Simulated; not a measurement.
## AlAs (F-43m): free strain along [001] against strain, fitted and tested on a withheld row

System: AlAs (F-43m), 1 Al and 1 As in the cell. From the study “AlAs (F-43m): modes against uniaxial strain along [110]”.

Method: DFT PBE, scalar-relativistic, plane waves, PAW; PAW set soft_1. Settings shared by all rows: cutoff 420 eV. Only the zone centre was solved, so an instability at another wavevector cannot show here.

Stress is positive in compression; energies are extrapolated to zero smearing, and E0 is that at rest; the edges not held and the atoms are relaxed in each cell.

Computed values, one withheld:

| strain (%) | free strain along [001] (%) |
| --- | --- |
| -4 | 1.780 |
| -3 | 1.349 |
| -2 | ? |
| -1 | 0.462 |
| 0 | 0.000 |
| 1 | -0.461 |
| 2 | -0.936 |
| 3 | -1.419 |
| 4 | -1.912 |

**Question.** What free strain along [001] should the row at strain = -2 % hold? Fit a suitable law to the other rows.

**Law.** A free edge answers a strain in proportion at first, so a cubic holds the ratio and its change. In symbols, y = c0 + c1 x + c2 x² + c3 x³, both in %, with free strain along [001] in %.

**Fit.** Least squares on 8 rows gives c0 = 0.0033641, c1 = -0.46115, c2 = -0.0043114 and c3 = -2.1295e-5.

| strain (%) | computed | fit | computed − fit |
| --- | --- | --- | --- |
| -4 | 1.780 | 1.7803 | -0.0003 |
| -3 | 1.349 | 1.3486 | 0.0004 |
| -1 | 0.462 | 0.4602 | 0.0018 |
| 0 | 0.000 | 0.0034 | -0.0034 |
| 1 | -0.461 | -0.4621 | 0.0011 |
| 2 | -0.936 | -0.9364 | 0.0004 |
| 3 | -1.419 | -1.4195 | 0.0005 |
| 4 | -1.912 | -1.9116 | -0.0004 |

At zero strain the ratio is −c1 = 0.461, the Poisson ratio for this pair of directions.

**Prediction.** At strain = -2 % the law predicts 0.9086 %. The computed value is 0.910 %, 0.0014 above the prediction (0.2 % of it). The row lies between fitted rows, so this is an interpolation. The miss is about equal to the rms residual of the fit, 0.0014.

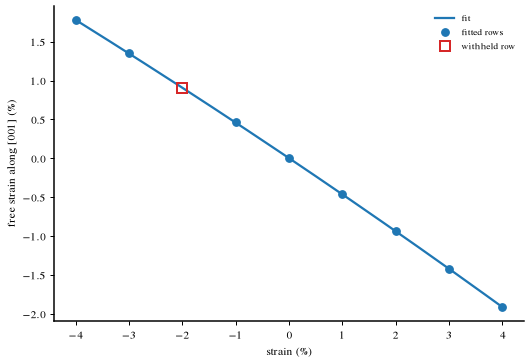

The rows, the fitted law and the withheld row.

Measured cost of this study's runs, whether or not they are used above (PBE, AlAs, 2 atoms, cutoff 420 eV), all on 4 threads of Arm Neoverse V2, shared host:

| run | k-mesh | runs | wall time |
| --- | --- | --- | --- |
| cell relaxation | 8×8×8 | 1 | 2.2 s |
| cell relaxation | 12×12×12 | 9 | 2.5 to 16 s each |
| DFPT phonons | 12×12×12 | 9 | 30 to 33 s each |

[Hosts, paths, dates, database ids (printed as entryN), source tags and the programs' standing remarks are cut or masked in the printed files.]
